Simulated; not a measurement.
# Rb: 5 runs along one coordinate

System: Rb (Im-3m, 1 atom in the cell).
Method: Kohn-Sham DFT of a periodic cell, PBEsol, all-electron LAPW, scalar-relativistic, no spin polarisation.

The 5 runs differ only in the geometry, by a strain of the cell at fixed fractional positions. Against run 3, the strain is εxy = η. The structure derives from an entry of the Crystallography Open Database.

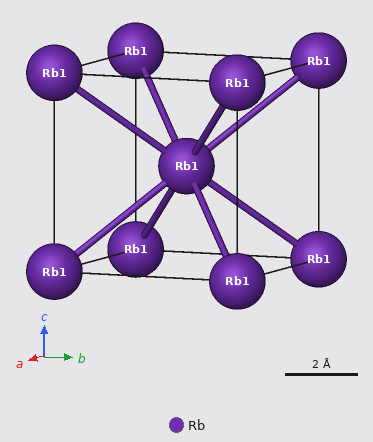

Figure 1. The structure of run 3 (ball-and-stick view of the cell 2 times as large as that of the calculation, set on its symmetry axes, seen slightly off an axis; atoms are numbered from 1 in the order of the input).

## Input of run 3
```yaml
crystal:
  lattice:
    - [-2.8025, 2.8025, 2.8025]
    - [2.8025, -2.8025, 2.8025]
    - [2.8025, 2.8025, -2.8025]
  atoms:
    - { symbol: Rb, position: [0.0, 0.0, 0.0] }
kpoints:
  mp_grid: { grid: [7, 7, 7] }
scf:
  occupations: { method: fermi_dirac, width: 0.05 }
hamiltonian:
  xc: pbesol
  pseudopotentials: { kind: all_electron, lapw: { basis_error: 0.001 } }
output:
  forces: true
  stress: true
  eigenvalues: true
```

Command:
```bash
dft run input.yaml --threads 1 --pin off --max-ram 3072MiB --backend cpu --events-out ev --progress --plain --runs-dir out
```

Lattice vectors (Å) and fractional positions of run 3:
```
  -2.802500    2.802500    2.802500
   2.802500   -2.802500    2.802500
   2.802500    2.802500   -2.802500
Rb  0.000000  0.000000  0.000000
```

Run 4 differs from it as follows:
```diff
-    - [-2.8025, 2.8025, 2.8025]
-    - [2.8025, -2.8025, 2.8025]
-    - [2.8025, 2.8025, -2.8025]
+    - [-2.774475, 2.774475, 2.8025]
+    - [2.774475, -2.774475, 2.8025]
+    - [2.830525, 2.830525, -2.8025]
```

## Results, with one run withheld

```tsv
run	strain parameter η (%)	free energy per atom, from the lowest run given (meV)	pressure (GPa)
1	−2.0000	1.06	−0.06
2	−1.0000	0.27	−0.06
3	0.0000	0.00	−0.06
4	1.0000	?	?
5	2.0000	1.06	−0.06
```

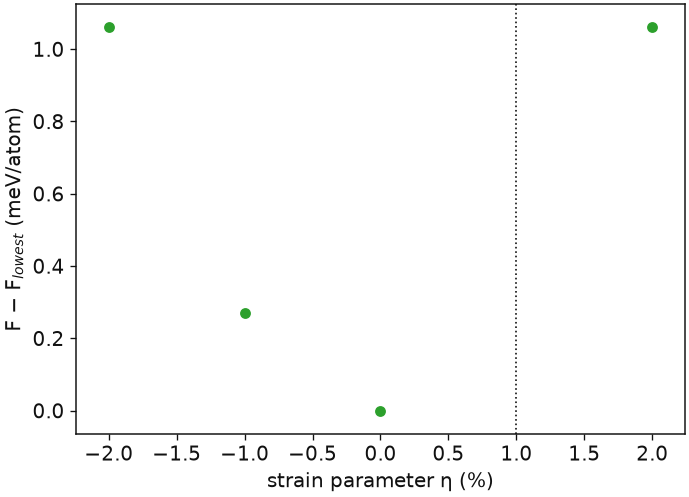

Figure 2. Free energy per atom of the runs given; the dotted line marks run 4.

Estimate the energy of run 4 from the others.

A quadratic polynomial in the coordinate, fitted to the 4 runs given, misses them by under 0.01 meV per atom. With x = η + 0.2500, it reads F = 0.018807 − 0.13264 x + 0.26455 x² (meV per atom). At run 4 it gives 0.27 meV per atom, and the run itself gives 0.27. The fit has its minimum at η = 0.0007 %.

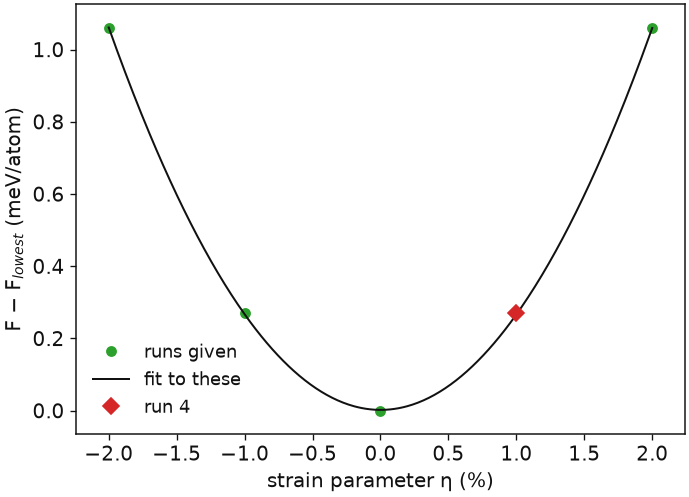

Figure 3. The fit and the withheld run.

## Output, shortened to warnings, some set-up lines, iterations and results (run 4)
```
Basis set: ecut = 52.69787395707719 eV, 79 PW (Γ), exchange–correlation at level 2
Symmetry: 8 space group operations
k-points: 64 of 343
Initial density: superposition of atomic densities (chi_scale 0.1, normalization cell)
[...]
SCF iter   1: F=—  HF=-81072.279874 eV  |F-HF|=—  |Δ(HF+E_count)|=         —  Δρ=1.11e-3  dr2=2.47e-3  ethr=2.74e-5  ⟨swp⟩=4.3  Hψ=4826  notcnv=0
SCF iter   2: F=—  HF=-81072.278790 eV  |F-HF|=—  |Δ(HF+E_count)|=   1.08e-3  Δρ=7.81e-4  dr2=1.38e-3  ethr=2.74e-5  ⟨swp⟩=2.0  Hψ=1970  notcnv=0
SCF iter   3: F=—  HF=-81072.279224 eV  |F-HF|=—  |Δ(HF+E_count)|=   4.34e-4  Δρ=4.07e-4  dr2=4.47e-4  ethr=1.53e-5  ⟨swp⟩=2.0  Hψ=1968  notcnv=0
SCF iter   4: F=—  HF=-81072.279372 eV  |F-HF|=—  |Δ(HF+E_count)|=   1.48e-4  Δρ=2.05e-4  dr2=1.26e-4  ethr=4.96e-6  ⟨swp⟩=2.0  Hψ=1968  notcnv=0
SCF iter   5: F=—  HF=-81072.279428 eV  |F-HF|=—  |Δ(HF+E_count)|=   5.55e-5  Δρ=6.46e-5  dr2=1.27e-5  ethr=1.40e-6  ⟨swp⟩=2.0  Hψ=1968  notcnv=0
SCF iter   6: F=—  HF=-81072.279428 eV  |F-HF|=—  |Δ(HF+E_count)|=   8.58e-7  Δρ=1.94e-5  dr2=5.69e-7  ethr=6.32e-9  ⟨swp⟩=2.0  Hψ=3104  notcnv=0
SCF iter   7: F=-81072.279429 eV  HF=-81072.279428 eV  |F-HF|=8.76e-9  |Δ(HF+E_count)|=   7.53e-8  Δρ=3.00e-6  dr2=1.46e-8  ethr=6.32e-9  ⟨swp⟩=2.0  Hψ=1968  notcnv=0
SCF 1 converged in 7 iterations: F = -81072.279429 eV  dr2 = 1.46e-8
SCF converged after 7 iterations
Free energy (F): -81072.279429 eV
Harris-Foulkes:  -81072.279428 eV  (|F-HF|=8.76e-9)
Internal energy: -81072.271535 eV  (E = F + TS)
E sigma→0 (E₀):  -81072.275482 eV
Entropy (-TS):   -0.007894 eV (-7.894 meV/atom)
Fermi energy:    2.621626 eV
--- Per-component energies (eV) ---
  E_band       = -112.288376
  E_kinetic    = 83344.169379
  E_xc         = -2692.361215
  E_electrostatic = -161724.079699  (all electrons and nuclei)
  E_smearing   = -0.007894  (= −TS)
  E_closure    = 0.000000  (closes the sum)
  E_atoms      = -81071.274379  (free atoms, spherical and without spin; not in F)
  Σ components = -81072.279429   (vs F -81072.279429, Δ=0.00e0)
  Basis errors (estimates in eV, not in F): energy 2.7e-4 per atom: plane waves 2.6e-4 (1.4e-4 summed), levels above the bands 4.2e-41, relativity 2.4e-9, radial functions 3.4e-6, core shells 8.1e-7; eigenvalues (radial functions only) 6.8e-6; not estimated: angular momenta, meshes, grids; target …
--- Forces (eV/Å), atoms counted from 1 ---
  atom   1  Rb    -0.00000000     0.00000000     0.00000000
  max |Σ_I F_I| component: 3.08e-32 eV/Å
--- Stress (GPa, compression-positive) ---
       -0.062118      -0.049003      -0.000000
       -0.049003      -0.062118       0.000000
       -0.000000       0.000000      -0.059954
  P = ⅓ Tr σ = -0.0614 GPa (-0.614 kbar)
```

Run times: 5 timed runs behind this (PBEsol single point) took 2.6 to 7 s of wall time each (median 6.3 s), on one thread of Intel Xeon at 2.5 GHz (Skylake/Cascade Lake). The hosts were shared with other jobs. The program was a development build.
